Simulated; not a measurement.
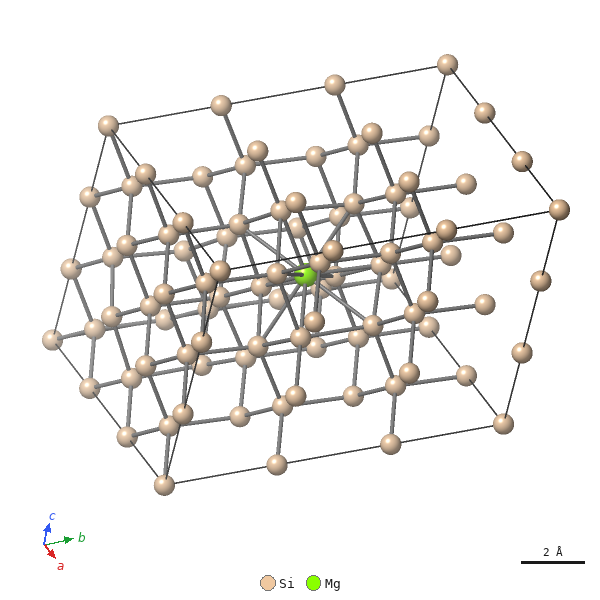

The structure above is drawn in ball-and-stick style and viewed from a general direction. The supercell is outlined; an atom on or near a face, edge or corner is repeated at each equivalent position. The host is Si, in a cell of 54 sites, and the cell carries a charge of +1.

**What defect is present?**

An interstitial magnesium atom. It is bonded to ten Si at about 2.5 to 2.8 Å.

Calculation details: unnamed code, DFT PBE, scalar-relativistic, plane waves, PAW; a basis cut at 420 eV, Brillouin-zone sampling on a 2×2×2 mesh, Gaussian smearing of 0.01 eV, collinear spins.

**Does the defective cell carry a moment?**

No net moment in this solution; with an odd number of electrons that comes from partly filled bands.

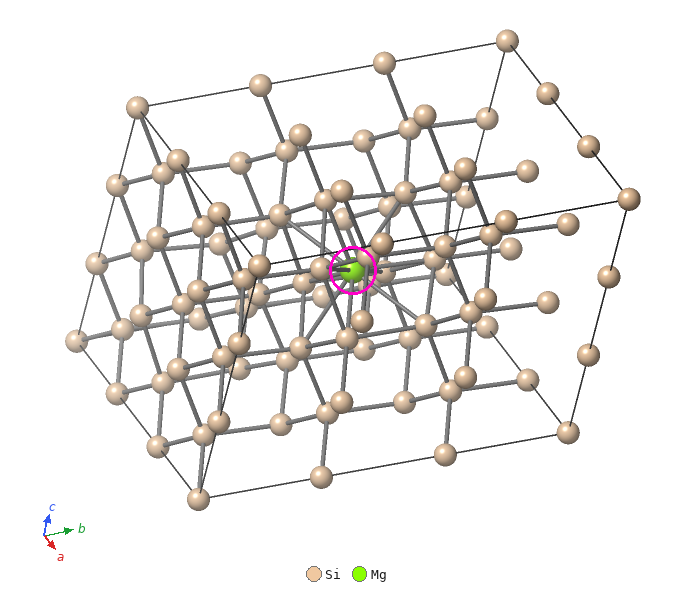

The same cell with a ring at the defect's site.

The atoms were relaxed in the host's cell with DFT PBE, scalar-relativistic, plane waves, PAW.

Time and hardware: the PBE relaxation behind this (55 atoms in its input) took 4.2 min of wall time on 8 threads of Intel Xeon at 2.5 GHz (Skylake/Cascade Lake), with a peak memory of 8.3 GiB. The machine was shared, and the program was a development build.
